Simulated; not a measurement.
# Bands of Cd₂SeS along high-symmetry lines

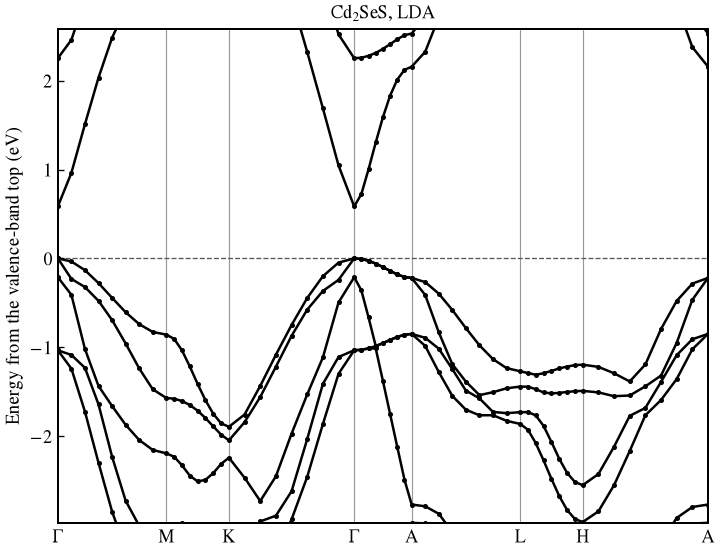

Cd₂SeS in the trigonal space group P3m1; a = 4.165 Å and c = 6.810 Å. The bands below were calculated with the LDA functional (a plane-wave cutoff of 420 eV and 9 × 9 × 4 k-points). Dots are the computed points. Zero is the top of the valence band.

Both band edges lie at Γ on this path. The smallest gap on the path, 0.58 eV, is a vertical one to within 0.01 eV. Gaps from LDA tend to fall short of measured ones, often by a third or more. The run leaves out spin–orbit coupling, which splits some of these bands by up to a few tenths of an eV. The structure is taken as given: this run doesn't tell whether it is the form that the compound takes at room conditions.

Run times and hardware (LDA+D3(BJ), Cd2SeS, 4 atoms, k-mesh 9×9×4, cutoff 420 eV), all on 2 threads of AMD EPYC 9R45 (Zen 5), shared host:

| run | dense mesh | wall time |
| --- | --- | --- |
| SCF | – | 2.5 s |
| SCF, dense-mesh levels and bands, from a saved state | 18×18×10 | 15 s |
